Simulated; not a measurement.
# P_Ca in CaO (Fm-3m), charge −1

One charge state (−1) of a substitutional impurity in CaO (Fm-3m), run in a cell of 54 host atoms with 1 Ca taken out and 1 P put in.

Method: plane-wave PAW DFT, r2SCAN; relaxation and single points of a defect supercell at fixed charge in a uniform background.

**1. The structure**

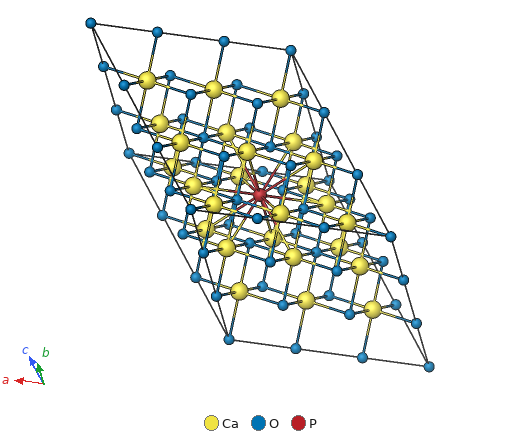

Start, viewed from a free direction; calcium yellow, oxygen blue, phosphorus red. Bonds to atoms that aren't drawn are left out. Some periodic images of atoms are drawn too.

The cell holds 54 atoms: 26 Ca, 27 O and 1 P. Its edges and angles: a = 10.173 Å, b = 10.173 Å, c = 10.173 Å, α = 60.0°, β = 60.0°, γ = 60.0°. It derives from CaO (space group Fm-3m). Nearest the centre at fractional (0.667, 0.667, 0.333): P51 at 0.00 Å, O28 at 2.40 Å, O44 at 2.40 Å, O32 at 2.40 Å, O34 at 2.40 Å, O46 at 2.40 Å, O50 at 2.40 Å, Ca21 at 3.39 Å. The cell carries charge −1.

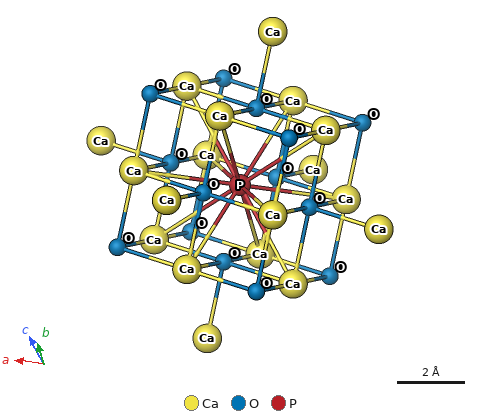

The atoms within 5 Å of the centre.

Screening for the image-charge correction: ε∞ = 3.85, ε0 = 16.67, computed on the host (DFPT, PBEsol, on the r2SCAN cell), and a cell off the functional's own equilibrium shifts the ionic part.

The cell's shortest repeat is 10.2 Å.

**2. Relaxing the atoms, r2SCAN**

Each atom starts 0.05 Å or so off its site in a random direction: a symmetric start keeps its symmetry, and would miss off-centre moves and Jahn–Teller distortions. Forces are taken at one point at (¼, ¼, ¼). The cell holds 1 electron more than the neutral one, with a uniform background that keeps it neutral on the whole.

Input file qm1.relax/input.yaml:

```yaml
crystal:
  lattice:
    - [0.0, 7.19307716, 7.19307716]
    - [7.19307716, 0.0, 7.19307716]
    - [7.19307716, 7.19307716, 0.0]
  atoms:
    - { symbol: Ca, position: [0.0, 0.0, 0.0] }
    - { symbol: O, position: [0.16666667, 0.16666667, 0.16666667] }
    - { symbol: Ca, position: [0.0, 0.0, 0.33333333] }
    - { symbol: O, position: [0.16666667, 0.16666667, 0.5] }
    - { symbol: Ca, position: [0.0, 0.0, 0.66666667] }
    - { symbol: O, position: [0.16666667, 0.16666667, 0.83333333] }
    - { symbol: Ca, position: [0.0, 0.33333333, 0.0] }
    - { symbol: O, position: [0.16666667, 0.5, 0.16666667] }
    - { symbol: Ca, position: [0.0, 0.33333333, 0.33333333] }
    - { symbol: O, position: [0.16666667, 0.5, 0.5] }
    - { symbol: Ca, position: [0.0, 0.33333333, 0.66666667] }
    - { symbol: O, position: [0.16666667, 0.5, 0.83333333] }
    - { symbol: Ca, position: [0.0, 0.66666667, 0.0] }
    - { symbol: O, position: [0.16666667, 0.83333333, 0.16666667] }
    - { symbol: Ca, position: [0.0, 0.66666667, 0.33333333] }
    - { symbol: O, position: [0.16666667, 0.83333333, 0.5] }
    - { symbol: Ca, position: [0.0, 0.66666667, 0.66666667] }
    - { symbol: O, position: [0.16666667, 0.83333333, 0.83333333] }
    - { symbol: Ca, position: [0.33333333, 0.0, 0.0] }
    - { symbol: O, position: [0.5, 0.16666667, 0.16666667] }
    - { symbol: Ca, position: [0.33333333, 0.0, 0.33333333] }
    - { symbol: O, position: [0.5, 0.16666667, 0.5] }
    - { symbol: Ca, position: [0.33333333, 0.0, 0.66666667] }
    - { symbol: O, position: [0.5, 0.16666667, 0.83333333] }
    - { symbol: Ca, position: [0.33333333, 0.33333333, 0.0] }
    - { symbol: O, position: [0.5, 0.5, 0.16666667] }
    - { symbol: Ca, position: [0.33333333, 0.33333333, 0.33333333] }
    - { symbol: O, position: [0.5, 0.5, 0.5] }
    - { symbol: Ca, position: [0.33333333, 0.33333333, 0.66666667] }
    - { symbol: O, position: [0.5, 0.5, 0.83333333] }
    - { symbol: Ca, position: [0.33333333, 0.66666667, 0.0] }
    - { symbol: O, position: [0.5, 0.83333333, 0.16666667] }
    - { symbol: Ca, position: [0.33333333, 0.66666667, 0.33333333] }
    - { symbol: O, position: [0.5, 0.83333333, 0.5] }
    - { symbol: Ca, position: [0.33333333, 0.66666667, 0.66666667] }
    - { symbol: O, position: [0.5, 0.83333333, 0.83333333] }
    - { symbol: Ca, position: [0.66666667, 0.0, 0.0] }
    - { symbol: O, position: [0.83333333, 0.16666667, 0.16666667] }
    - { symbol: Ca, position: [0.66666667, 0.0, 0.33333333] }
    - { symbol: O, position: [0.83333333, 0.16666667, 0.5] }
    - { symbol: Ca, position: [0.66666667, 0.0, 0.66666667] }
    - { symbol: O, position: [0.83333333, 0.16666667, 0.83333333] }
    - { symbol: Ca, position: [0.66666667, 0.33333333, 0.0] }
    - { symbol: O, position: [0.83333333, 0.5, 0.16666667] }
    - { symbol: Ca, position: [0.66666667, 0.33333333, 0.33333333] }
    - { symbol: O, position: [0.83333333, 0.5, 0.5] }
    - { symbol: Ca, position: [0.66666667, 0.33333333, 0.66666667] }
    - { symbol: O, position: [0.83333333, 0.5, 0.83333333] }
    - { symbol: Ca, position: [0.66666667, 0.66666667, 0.0] }
    - { symbol: O, position: [0.83333333, 0.83333333, 0.16666667] }
    - { symbol: P, position: [0.66666667, 0.66666667, 0.33333333] }
    - { symbol: O, position: [0.83333333, 0.83333333, 0.5] }
    - { symbol: Ca, position: [0.66666667, 0.66666667, 0.66666667] }
    - { symbol: O, position: [0.83333333, 0.83333333, 0.83333333] }
  host:
    repeats: [3, 3, 3]
    atoms:
      - { symbol: Ca, position: [0.0, 0.0, 0.0] }
      - { symbol: O, position: [0.5, 0.5, 0.5] }
total_charge: -1
basis:
  ecutwfc: 500
  xc_grid: 2
hamiltonian:
  xc: r2scan
  pseudopotentials: { kind: paw, paw: { folder: soft_1 } }
kpoints:
  mp_grid: { grid: [1, 1, 1], shift: [0.25, 0.25, 0.25] }
scf:
  occupations: { method: fixed }
  max_iter: 100
output:
  forces: true
  charged_corrections:
    epsilon: 3.85
    static_epsilon: 16.67
    defect_position: [0.666667, 0.666667, 0.333333]
relax:
  f_tol: 0.02
  max_steps: 80
  random_displacement: { amplitude: 0.05, seed: 7102 }
checkpoint:
  write: "../qm1.relax.run"
  compress: false
  write_wavefunctions: true
  write_every: 100000
```

The run is started by

```console
$ dft run input.yaml --threads 4 --pin off --max-ram 15073MiB --backend cpu --events-out ev --progress --plain --runs-dir out
```

Numbers of over 12 decimals in the logs are rounded to 6 here.

Log:

```text
[... repeated set-up lines and file paths are left out, and long positions are rounded to six places ...]
Engine: dft, aarch64-unknown-linux-gnu
Pseudopotentials: kind: paw
Pseudopotential: Ca, paw, valence charge 10, recommended cutoff 500 eV (meta_gga), soft_1/Ca.paw
Pseudopotential: O, paw, valence charge 6, recommended cutoff 500 eV (meta_gga), soft_1/O.paw
Pseudopotential: P, paw, valence charge 5, recommended cutoff 500 eV (meta_gga), soft_1/P.paw
Functional definition: r2SCAN
  parameter k0 = 0.174
  parameter k1 = 0.065
  parameter a1 = 4.9479
  exchange = r2scan_x(k0 = k0, k1 = k1, a1 = a1)
  correlation = r2scan_c
Crystal: 54 atoms, lattice volume = 744.345 Å³
Basis set: ecut = 500 eV, 18883 PW (Γ), exchange–correlation on 150×150×150 points (8 copies of the dense FFT grid, shifted against one another)
Bands: 268, of which v1, the nominal top of the filled ones, is band 214 counted from 1 (213 counted from 0)
Symmetry: 1 space group operations
k-points: 1
Non-local potential: Ca, projectors of the file, l = 0: 3, l = 1: 2, l = 2: 2
Non-local potential: O, projectors of the file, l = 0: 2, l = 1: 2, l = 2: 1
Non-local potential: P, projectors of the file, l = 0: 2, l = 1: 2, l = 2: 1
PAW form: soft (Blöchl's): semilocal exchange-correlation on the pseudo side does not see the compensation charge
PAW frozen core: Ca, regenerated for the run's functional (the file was generated under x = pbe(κ = 0.804, μ = 0.219515), c = pbe(β = 0.066725))
PAW frozen core: O, regenerated for the run's functional (the file was generated under x = pbe(κ = 0.804, μ = 0.219515), c = pbe(β = 0.066725))
PAW frozen core: P, regenerated for the run's functional (the file was generated under x = pbe(κ = 0.804, μ = 0.219515), c = pbe(β = 0.066725))
PAW one-centre angular grid: Ca, 302 points (default); XC on 160 Gauss nodes
PAW one-centre angular grid: O, 302 points (default); XC on 160 Gauss nodes
PAW one-centre angular grid: P, 302 points (default); XC on 160 Gauss nodes
Initial density: superposition of atomic densities (chi_scale 0.1, normalization cell, long waves kept (reshape's long-wave potential 0.28 eV rms))
Initial wavefunctions: pseudopotential atomic-orbital guess
Functional: x = r2scan, c = r2scan; τ floored in thin density (d = 2e-4 eV/Å³)
SCF iter   1: F=—  HF=-63569.759317 eV  |F-HF|=—  |Δ(HF+E_count)|=         —  Δρ=9.43e-2  dr2=8.91e1  dr2_τ=1.53e0  ethr=3.10e-3  ⟨swp⟩=14.0  Hψ=1434  notcnv=0  defer=52
preconditioner: auto → Resta (q_TF=auto, 2.488 Å⁻¹)  ε∞=3.1  [insulator: Δε(μ)=0.025 eV  Ē_g=18.068 eV  n_scr=180 (ndim 8)  ℏωp=26.4 eV  f_vac=0.000  ε∞_Penn≈3.1]
SCF iter   2: F=—  HF=-63556.814822 eV  |F-HF|=—  |Δ(HF+E_count)|=    1.29e1  Δρ=4.33e-2  dr2=1.54e1  dr2_τ=2.36e0  ethr=3.10e-3  ⟨swp⟩=5.0  Hψ=519  notcnv=0  defer=52
SCF iter   3: F=—  HF=-63555.808863 eV  |F-HF|=—  |Δ(HF+E_count)|=    1.01e0  Δρ=2.44e-2  dr2=4.48e0  dr2_τ=2.94e-1  ethr=3.10e-3  ⟨swp⟩=2.0  Hψ=378  notcnv=0  defer=51
SCF iter   4: F=—  HF=-63556.970461 eV  |F-HF|=—  |Δ(HF+E_count)|=    1.16e0  Δρ=2.37e-2  dr2=4.49e0  dr2_τ=3.14e-1  ethr=1.05e-3  ⟨swp⟩=2.0  Hψ=400  notcnv=0  defer=51
SCF iter   5: F=—  HF=-63556.796545 eV  |F-HF|=—  |Δ(HF+E_count)|=   1.74e-1  Δρ=1.12e-2  dr2=3.73e0  dr2_τ=4.80e-2  ethr=1.05e-3  ⟨swp⟩=3.0  Hψ=316  notcnv=0  defer=50
SCF iter   6: F=—  HF=-63556.903158 eV  |F-HF|=—  |Δ(HF+E_count)|=   1.07e-1  Δρ=1.35e-2  dr2=1.98e0  dr2_τ=4.91e-2  ethr=8.72e-4  ⟨swp⟩=3.0  Hψ=292  notcnv=0  defer=52
SCF iter   7: F=—  HF=-63556.813347 eV  |F-HF|=—  |Δ(HF+E_count)|=   8.98e-2  Δρ=1.07e-2  dr2=1.34e0  dr2_τ=2.00e-2  ethr=4.63e-4  ⟨swp⟩=2.0  Hψ=224  notcnv=0  defer=52
SCF iter   8: F=—  HF=-63556.835259 eV  |F-HF|=—  |Δ(HF+E_count)|=   2.19e-2  Δρ=1.76e-2  dr2=2.62e0  dr2_τ=7.61e-2  ethr=3.13e-4  ⟨swp⟩=3.0  Hψ=227  notcnv=0  defer=52
SCF iter   9: F=—  HF=-63556.787197 eV  |F-HF|=—  |Δ(HF+E_count)|=   4.81e-2  Δρ=1.59e-2  dr2=2.09e0  dr2_τ=3.20e-2  ethr=3.13e-4  ⟨swp⟩=2.0  Hψ=288  notcnv=0  defer=50
SCF iter  10: F=—  HF=-63556.740959 eV  |F-HF|=—  |Δ(HF+E_count)|=   4.62e-2  Δρ=9.47e-3  dr2=8.14e-1  dr2_τ=2.74e-2  ethr=3.13e-4  ⟨swp⟩=2.0  Hψ=224  notcnv=0  defer=49
SCF iter  11: F=—  HF=-63556.743348 eV  |F-HF|=—  |Δ(HF+E_count)|=   2.39e-3  Δρ=9.02e-3  dr2=6.67e-1  dr2_τ=1.08e-2  ethr=1.90e-4  ⟨swp⟩=3.0  Hψ=225  notcnv=0  defer=52
SCF iter  12: F=—  HF=-63556.730907 eV  |F-HF|=—  |Δ(HF+E_count)|=   1.24e-2  Δρ=6.76e-3  dr2=3.49e-1  dr2_τ=6.59e-3  ethr=1.56e-4  ⟨swp⟩=1.0  Hψ=222  notcnv=0  defer=52
SCF iter  13: F=—  HF=-63556.724257 eV  |F-HF|=—  |Δ(HF+E_count)|=   6.65e-3  Δρ=6.30e-3  dr2=3.13e-1  dr2_τ=7.52e-3  ethr=8.16e-5  ⟨swp⟩=1.0  Hψ=222  notcnv=0  defer=52
SCF iter  14: F=—  HF=-63556.713257 eV  |F-HF|=—  |Δ(HF+E_count)|=   1.10e-2  Δρ=4.12e-3  dr2=1.30e-1  dr2_τ=3.33e-3  ethr=7.31e-5  ⟨swp⟩=2.0  Hψ=230  notcnv=0  defer=48
SCF iter  15: F=—  HF=-63556.717226 eV  |F-HF|=—  |Δ(HF+E_count)|=   3.97e-3  Δρ=9.78e-3  dr2=7.22e-1  dr2_τ=1.72e-2  ethr=3.04e-5  ⟨swp⟩=2.0  Hψ=294  notcnv=0  defer=50  recentre
SCF iter  16: F=—  HF=-63556.715230 eV  |F-HF|=—  |Δ(HF+E_count)|=   2.00e-3  Δρ=4.14e-3  dr2=1.43e-1  dr2_τ=1.55e-3  ethr=3.04e-5  ⟨swp⟩=2.0  Hψ=230  notcnv=0  defer=49
SCF iter  17: F=—  HF=-63556.717980 eV  |F-HF|=—  |Δ(HF+E_count)|=   2.75e-3  Δρ=7.11e-3  dr2=4.06e-1  dr2_τ=1.07e-2  ethr=3.04e-5  ⟨swp⟩=2.0  Hψ=294  notcnv=0  defer=49  recentre
SCF iter  18: F=—  HF=-63556.713533 eV  |F-HF|=—  |Δ(HF+E_count)|=   4.45e-3  Δρ=4.19e-3  dr2=1.48e-1  dr2_τ=2.74e-3  ethr=3.04e-5  ⟨swp⟩=2.0  Hψ=230  notcnv=0  defer=49
SCF iter  19: F=—  HF=-63556.712383 eV  |F-HF|=—  |Δ(HF+E_count)|=   1.15e-3  Δρ=2.67e-3  dr2=5.46e-2  dr2_τ=1.60e-3  ethr=3.04e-5  ⟨swp⟩=1.0  Hψ=222  notcnv=0  defer=49
SCF iter  20: F=—  HF=-63556.712027 eV  |F-HF|=—  |Δ(HF+E_count)|=   3.56e-4  Δρ=2.04e-3  dr2=3.17e-2  dr2_τ=4.51e-4  ethr=1.28e-5  ⟨swp⟩=2.0  Hψ=288  notcnv=0  defer=49
SCF iter  21: F=—  HF=-63556.712168 eV  |F-HF|=—  |Δ(HF+E_count)|=   1.41e-4  Δρ=2.91e-3  dr2=6.37e-2  dr2_τ=1.38e-3  ethr=7.41e-6  ⟨swp⟩=2.0  Hψ=224  notcnv=0  defer=49
SCF iter  22: F=—  HF=-63556.713069 eV  |F-HF|=—  |Δ(HF+E_count)|=   9.01e-4  Δρ=3.78e-3  dr2=1.08e-1  dr2_τ=3.19e-3  ethr=7.41e-6  ⟨swp⟩=2.0  Hψ=224  notcnv=0  defer=49
SCF iter  23: F=—  HF=-63556.713473 eV  |F-HF|=—  |Δ(HF+E_count)|=   4.04e-4  Δρ=4.45e-3  dr2=1.47e-1  dr2_τ=2.57e-3  ethr=7.41e-6  ⟨swp⟩=2.0  Hψ=225  notcnv=0  defer=51
SCF iter  24: F=—  HF=-63556.712022 eV  |F-HF|=—  |Δ(HF+E_count)|=   1.45e-3  Δρ=2.22e-3  dr2=3.91e-2  dr2_τ=8.23e-4  ethr=7.41e-6  ⟨swp⟩=2.0  Hψ=223  notcnv=0  defer=50
[...]
relax step   5: F+E_penalty+E_count = -63559.46070367 eV  Δ(F+E_penalty+E_count) = -1.636e-1 eV  max|allowed force component| = 8.366e-1 eV/Å  Δτ_max = 0.1219 Å  (6 SCF iters, dr2 threshold 1.00e-4 eV, accepted)
relax step   6: F+E_penalty+E_count = -63559.64354447 eV  Δ(F+E_penalty+E_count) = -1.828e-1 eV  max|allowed force component| = 1.223e0 eV/Å  Δτ_max = 0.1005 Å  (6 SCF iters, dr2 threshold 1.00e-4 eV, accepted)
relax step   7: F+E_penalty+E_count = -63559.93104282 eV  Δ(F+E_penalty+E_count) = -2.875e-1 eV  max|allowed force component| = 6.536e-1 eV/Å  Δτ_max = 0.1950 Å  (6 SCF iters, dr2 threshold 1.00e-4 eV, accepted)
relax step   8: F+E_penalty+E_count = -63560.05764846 eV  Δ(F+E_penalty+E_count) = -1.266e-1 eV  max|allowed force component| = 1.619e0 eV/Å  Δτ_max = 0.1503 Å  (6 SCF iters, dr2 threshold 1.00e-4 eV, accepted)
relax step   9: F+E_penalty+E_count = -63560.26650155 eV  Δ(F+E_penalty+E_count) = -2.089e-1 eV  max|allowed force component| = 5.281e-1 eV/Å  Δτ_max = 0.2000 Å  (6 SCF iters, dr2 threshold 1.00e-4 eV, accepted)
relax step  10: F+E_penalty+E_count = -63560.43348750 eV  Δ(F+E_penalty+E_count) = -1.670e-1 eV  max|allowed force component| = 5.060e-1 eV/Å  Δτ_max = 0.1963 Å  (6 SCF iters, dr2 threshold 2.97e-5 eV, accepted)
relax step  11: F+E_penalty+E_count = -63560.57588550 eV  Δ(F+E_penalty+E_count) = -1.424e-1 eV  max|allowed force component| = 1.698e-1 eV/Å  Δτ_max = 0.1603 Å  (7 SCF iters, dr2 threshold 2.72e-5 eV, accepted)
relax step  12: F+E_penalty+E_count = -63560.59991378 eV  Δ(F+E_penalty+E_count) = -2.403e-2 eV  max|allowed force component| = 8.797e-2 eV/Å  Δτ_max = 0.0702 Å  (6 SCF iters, dr2 threshold 3.24e-6 eV, accepted)
relax step  13: F+E_penalty+E_count = -63560.60128782 eV  Δ(F+E_penalty+E_count) = -1.374e-3 eV  max|allowed force component| = 3.851e-2 eV/Å  Δτ_max = 0.0140 Å  (5 SCF iters, dr2 threshold 8.71e-7 eV, accepted)
SCF iter   1: F=—  HF=-63560.599616 eV  |F-HF|=—  |Δ(HF+E_count)|=         —  Δρ=2.26e-4  dr2=2.97e-4  dr2_τ=3.45e-3  ethr=8.04e-7  ⟨swp⟩=5.0  Hψ=583  notcnv=0  defer=52
SCF iter   2: F=—  HF=-63560.600052 eV  |F-HF|=—  |Δ(HF+E_count)|=   4.36e-4  Δρ=1.06e-4  dr2=5.96e-5  dr2_τ=6.56e-6  ethr=6.94e-8  ⟨swp⟩=2.0  Hψ=500  notcnv=0  defer=52
SCF iter   3: F=—  HF=-63560.601479 eV  |F-HF|=—  |Δ(HF+E_count)|=   1.43e-3  Δρ=4.33e-5  dr2=1.08e-5  dr2_τ=1.76e-6  ethr=1.39e-8  ⟨swp⟩=2.0  Hψ=410  notcnv=0  defer=52
SCF iter   4: F=—  HF=-63560.601479 eV  |F-HF|=—  |Δ(HF+E_count)|=   2.33e-7  Δρ=1.51e-5  dr2=1.19e-6  dr2_τ=1.90e-7  ethr=2.52e-9  ⟨swp⟩=3.0  Hψ=334  notcnv=0  defer=52
SCF iter   5: F=-63560.601480 eV  HF=-63560.601480 eV  |F-HF|=3.30e-9  |Δ(HF+E_count)|=   5.29e-7  Δρ=3.60e-6  dr2=9.44e-8  dr2_τ=1.51e-8  ethr=2.34e-11  ⟨swp⟩=4.0  Hψ=1146  notcnv=0
SCF 14 converged in 5 iterations: F = -63560.601480 eV  dr2 = 9.44e-8
relax step  14: F+E_penalty+E_count = -63560.60147977 eV  Δ(F+E_penalty+E_count) = -1.919e-4 eV  max|allowed force component| = 1.166e-2 eV/Å  Δτ_max = 0.0039 Å  (5 SCF iters, accepted)
NSCF: frozen V_eff on 1 k-points
the band table was solved once a step of the walk had ended and its energy, with any forces and stress, was formed, with the checks that follow a solve (1248 applications of the Hamiltonian). They found nothing against the state; [...]
iter 1 solved again at ethr=2.20e-11 eV; its pass at ethr=3.10e-3 eV (dr2=9.41e-8 eV) is discarded
SCF iter   1: F=—  HF=-63560.601480 eV  |F-HF|=—  |Δ(HF+E_count)|=         —  Δρ=3.60e-6  dr2=9.44e-8  dr2_τ=1.51e-8  ethr=2.20e-11  ⟨swp⟩=1.0  Hψ=747  notcnv=0
SCF iter   2: F=-63560.601480 eV  HF=-63560.601480 eV  |F-HF|=1.27e-8  |Δ(HF+E_count)|=   1.20e-8  Δρ=1.99e-6  dr2=2.99e-8  dr2_τ=2.34e-9  ethr=2.20e-11  ⟨swp⟩=4.0  Hψ=598  notcnv=0
SCF 15 converged in 2 iterations: F = -63560.601480 eV  dr2 = 2.99e-8
NSCF: frozen V_eff on 1 k-points
the band table was solved once a step of the walk had ended and its energy, with any forces and stress, was formed, with the checks that follow a solve (890 applications of the Hamiltonian). They found nothing against the state; [...]
SCF converged after 2 iterations
Free energy (F): -63560.601480 eV
Harris-Foulkes:  -63560.601480 eV  (|F-HF|=1.27e-8)
Internal energy: -63560.601480 eV  (E = F + TS)
E sigma→0 (E₀):  -63560.601480 eV
Fermi energy:    9.986336 eV
--- Per-component energies (eV) ---
  E_band       = -2965.160508
  E_kinetic    = 11358.271855
  E_local      = -24028.270077  (includes V_loc(G=0)·N_el)
  E_nonlocal   = 3761.387398
  E_hartree    = 8052.594086
  E_xc         = -5354.251719
  E_vxc        = -7594.427286  (∫ρ·V_xc dr)
  E_paw        = -27663.998236  (= ΣΔE_a)
  E_vpaw       = -3033.095959  (= ΣTr[D̂ρ^β])
  E_aug_tail   = 0.007244  (compensation charges beyond the density's cutoff)
  E_vtau       = 465.777531  (kinetic-family band-sum trace: ∫τ·v_τ [+ j·A + Jᵃ·Aᵃ] dr)
  E_ewald      = -29679.651475
  E_core_change = -6.690557  (= ΣΔE_core)
  E_smearing   = -0.000000  (= −TS)
  E_closure    = -0.000000  (closes the sum)
  E_deformation_potential = -19.063203  (in the stress; not in F)
  Σ components = -63560.601480   (vs F -63560.601480, Δ=0.00e0)
--- Forces (eV/Å), atoms counted from 1 ---
  atom   1  Ca     0.00004790     0.00132590    -0.00134873
  atom   2  O      0.00094878    -0.00083362     0.00039522
  [... 25 atoms left out ...]
  atom  28  O     -0.00001338    -0.00407246     0.00143147
  [... 3 atoms left out ...]
  atom  32  O      0.00008122     0.00187793     0.00374116
  atom  33  Ca    -0.00014127     0.00151953    -0.00056864
  atom  34  O     -0.00628340     0.00644581    -0.00309453
  atom  35  Ca     0.00096997    -0.00029647    -0.00334552
  [... 8 atoms left out ...]
  atom  44  O      0.00531163     0.00454645     0.00049342
  atom  45  Ca    -0.00021353    -0.00018725    -0.00603106
  atom  46  O     -0.00267943     0.00261315     0.00331496
  [... 3 atoms left out ...]
  atom  50  O      0.00033985    -0.00383864     0.00587072
  atom  51  P      0.00142700    -0.00184472     0.00909567
  [... 3 atoms left out ...]
  max |Σ_I F_I| component: 8.32e-3 eV/Å
--- Charged-cell corrections in eV (Makov–Payne, q = -1.000 e, ε = 16.670) ---
  F (periodic)     = -63560.601480  (uncorrected; the corrections below are reported, never added to it)
  E_corr1          = +0.137647  (monopole, q²α_M/2εL)
  F Makov-Payne    = -63560.463832  (F + E_corr1; no measured alignment; for a localised charge, not one spread in a band: unchecked)
  no potential alignment in this run, which stands beside a crystal: run the host's input off dft write-host-input, and read the two finished runs by dft place-levels (neither reads a slab, a wire or a sheet, whose cell leaves a vacuum)
--- Band table (eV) ---
  k-point 0: bands = ["-31.9328", "-31.9150", "-31.8248", "-31.8032", [... 260 left out ...] "15.6497", "15.7039", "15.7349", "15.7509"]
--- Relaxed structure (14 steps of the walk, 14 accepted, 0 SCFs on fresh bases) ---
  F+E_penalty+E_count = -63560.60147977 eV   max|allowed force component| = 1.166e-2 eV/Å
  atoms:
    - { symbol: Ca, position: [0.000385, 0.000700, -0.000963] }
    - { symbol: O, position: [0.165082, 0.166225, 0.165903] }
    [... 25 atoms left out ...]
    - { symbol: O, position: [0.518302, 0.484747, 0.515666] }
    [... 3 atoms left out ...]
    - { symbol: O, position: [0.486259, 0.842272, 0.157326] }
    - { symbol: Ca, position: [0.335574, 0.673670, 0.326222] }
    - { symbol: O, position: [0.471871, 0.877885, 0.508990] }
    - { symbol: Ca, position: [0.342562, 0.674597, 0.660732] }
    [... 8 atoms left out ...]
    - { symbol: O, position: [0.861154, 0.490716, 0.121916] }
    - { symbol: Ca, position: [0.678056, 0.339016, 0.325614] }
    - { symbol: O, position: [0.814582, 0.484292, 0.514886] }
    [... 3 atoms left out ...]
    - { symbol: O, position: [0.846781, 0.842287, 0.157588] }
    - { symbol: P, position: [0.666394, 0.582133, 0.417593] }
    [... 3 atoms left out ...]
```

The job ended after 5.5 min (4 threads of Arm Neoverse V1, shared host; peak memory 1.9 GiB).

(Continued in part 2 of 2.)

[Logs are printed without paths, hosts, clocks, repeated set-up lines and the standing remarks that a program may print on its own settings, such as how far it seeks lower states.]

[Hosts, paths, dates, database ids (printed as entryN), source tags and the programs' standing remarks are cut or masked in the printed files.]

[A defect's name tells the site on which it was built; relaxed atoms can leave that site.]

[For some hosts the program warned that the k-mesh of the response run may be too coarse for force constants and the static dielectric constant; such warnings are not shown here.]
